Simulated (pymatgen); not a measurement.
# X-ray and neutron powder patterns of Ga₂Fe₂S₅

Ga₂Fe₂S₅ (space group R3̄m, No. 166), a = 3.623 Å and c = 45.328 Å (computed by DFT). Both patterns were computed from this one structure by kinematic theory, for Cu Kα₁ radiation (1.5406 Å) and neutrons of 1 Å (nuclear scattering alone). The axis d doesn’t depend on the wavelength, so lines of the same planes stand at the same place.

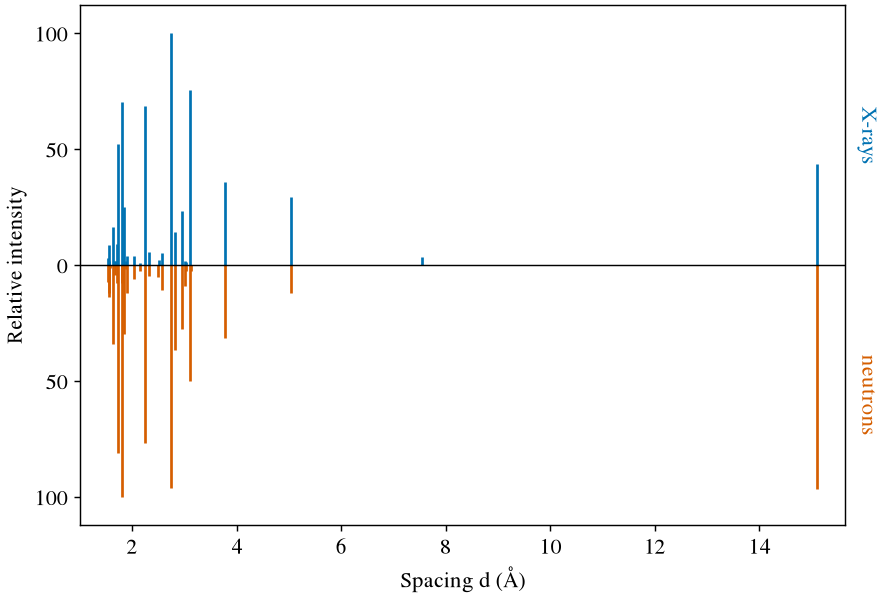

In the range that both cover, (018) (d = 2.745 Å) is the strongest line with X-rays and (110) (d = 1.812 Å) with neutrons. (003) goes from 44 % with X-rays to 96 % with neutrons. (012) goes from 75 % with X-rays to 50 % with neutrons. X-rays scatter from electrons, so Ga with 31 of them outweighs S with 16, and the atoms' scattering falls off towards small d. Neutrons scatter from nuclei, without such a fall-off, and with scattering lengths that have nothing to do with the number of electrons: 7.3 fm for Ga, 9.4 fm for Fe and 2.8 fm for S. The X-ray pattern was computed with B factors of 0.3 to 0.4 Å², the neutron pattern with a B factor of 0.5 Å². Both patterns are scaled to their strongest line in the range shown; lines under about 1 % are missing. The structure is taken as given: this run doesn't tell whether it is the form that the compound takes at room conditions.

Measured cost of the runs behind these results (pymatgen, Ga2Fe2S5), all on 1 thread of Arm Neoverse V1, shared host:

| run | wall time |
| --- | --- |
| X-ray powder pattern | 1.4 s |
| neutron powder pattern | 1.4 s |
